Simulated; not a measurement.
H2: geometry relaxation

H2, computed with RKS PBE0-D4/def2-TZVP.

Figures and captions count atoms from 1; the log counts them from 0 in places.

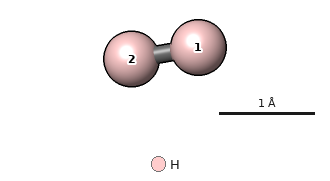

Figure 1. The structure as given in the input (ball-and-stick view, seen at a tilt; atoms are numbered from 1 in the order of the input). Bond lengths as drawn: H–H 0.75 Å.

**Input file**
```yaml
crystal:
  periodic: [false, false, false]
  atoms:
    - {symbol: H, position_ang: [-1.784796, -1.155598, 1.213513]}
    - {symbol: H, position_ang: [-1.755047, -1.578761, 0.595835]}
basis:
  gaussian: {orbitals: def2-TZVP}
hamiltonian: {xc: pbe0, dispersion: d4}
relax: {f_tol: 0.005, max_steps: 200}
```

Hardware: 8 threads of Arm Neoverse V1, 23 GiB of memory available, shared host.

Run as:
```bash
dft run in.yaml --threads 8 --pin off --events-out ev --progress --plain --max-ram 19148MiB
```

**Output**
```
Functional definition: PBE0
  name "PBE0"
  cite "Adamo & Barone, J. Chem. Phys. 110, 6158 (1999) doi:10.1063/1.478522"
  cite "Perdew, Burke & Ernzerhof, Phys. Rev. Lett. 77, 3865 (1996) doi:10.1103/PhysRevLett.77.3865"
  parent pbe
  parameter a = 0.25
  parameter kappa = 0.804
  parameter beta = 0.06672455060314922
  exchange = (1 - a)*pbe_x(kappa = kappa, mu = beta*pi^2/3) + a*exact_x
  correlation = pbe_c(beta = beta)
88 factors; their error is unknown
mean field evaluation 1: about -31.7050 eV, gradient 5.0e0 eV
mean field evaluation 2: about -31.7886 eV, gradient 7.3e-1 eV
mean field evaluation 4: about -31.7885 eV, gradient 5.9e-2 eV
mean field evaluation 8: about -31.7885 eV, gradient 1.7e-5 eV
mean field -31.78846779 eV, -1.1682046442 hartree, gradient 1.7e-5 eV, S^2 0.000000; 0 other end points of the search recorded, 0 dependent functions left out
the calculation of the forces begins
reference -31.78848367 eV, -1.1682052279 hartree; 1, 1 occupied and 11, 11 virtual orbitals, 88 factors
relax step   1: F+E_penalty+E_count = -31.79007545 eV  Δ(F+E_penalty+E_count) = +0.000e0 eV  max|allowed force component| = 9.435e-2 eV/Å  Δτ_max = 0.0000 Å  (15 SCF iters, accepted)
these checks for a lower state are left out or cut short: starts, cluster_reference, orbital_swaps, neighbouring_geometries, increment
88 factors; their error is unknown
mean field evaluation 16: about -31.7887 eV, gradient 8.2e-6 eV
mean field -31.78865267 eV, -1.1682114383 hartree, gradient 8.2e-6 eV, S^2 0.000000; 0 other end points of the search recorded, 0 dependent functions left out
the calculation of the forces begins
reference -31.78866853 eV, -1.1682120213 hartree; 1, 1 occupied and 11, 11 virtual orbitals, 88 factors
relax step   2: F+E_penalty+E_count = -31.79025923 eV  Δ(F+E_penalty+E_count) = -1.838e-4 eV  max|allowed force component| = 1.886e-3 eV/Å  Δτ_max = 0.0016 Å  (18 SCF iters, accepted)
88 factors; their error is unknown
mean field -31.78865267 eV, -1.1682114383 hartree, gradient 8.1e-6 eV, S^2 0.000000; 1 other end points of the search recorded, 0 dependent functions left out
the calculation of the forces begins
reference -31.78866853 eV, -1.1682120213 hartree; 1, 1 occupied and 11, 11 virtual orbitals, 88 factors
Total energy: -31.79027509 eV, -1.1682710613 hartree
Atom 0 at    -1.784734    -1.156484     1.212220 Å, force     0.000091    -0.001292    -0.001886 eV/Å
Atom 1 at    -1.755109    -1.577875     0.597128 Å, force    -0.000091     0.001292     0.001886 eV/Å
Dipole moment:    -0.000000    -0.000000    -0.000000 e Å
```

**Trajectory as extended XYZ (Å, eV, eV/Å), 2 frames, from step=1 to step=2**
```
2
Properties=species:S:1:pos:R:3:forces:R:3 step=1 energy=-31.79008
H    -1.7848   -1.1556    1.2135    0.0045  -0.0646  -0.0944
H    -1.7550   -1.5788    0.5958   -0.0045   0.0646   0.0944
2
Properties=species:S:1:pos:R:3:forces:R:3 step=2 energy=-31.79026
H    -1.7847   -1.1565    1.2122    0.0001  -0.0013  -0.0019
H    -1.7551   -1.5779    0.5971   -0.0001   0.0013   0.0019
```

**Results in brief**

- outcome: converged
- total energy: −31.7903 eV
- mean-field energy: −31.7887 eV
- dispersion energy: −0.0016 eV
- SCF solution under orbital rotations: stable
- largest force (length of the vector) at the end: 0.002 eV/Å
- dipole moment: 0.00 D
- peak memory: 0.53 GiB

The PBE0-D4/def2-TZVP relaxation behind this (2 atoms in its input) took 0.15 s (wall time) on 8 threads of Arm Neoverse V1. The machine was shared, so the time is rough. The program was a development build.
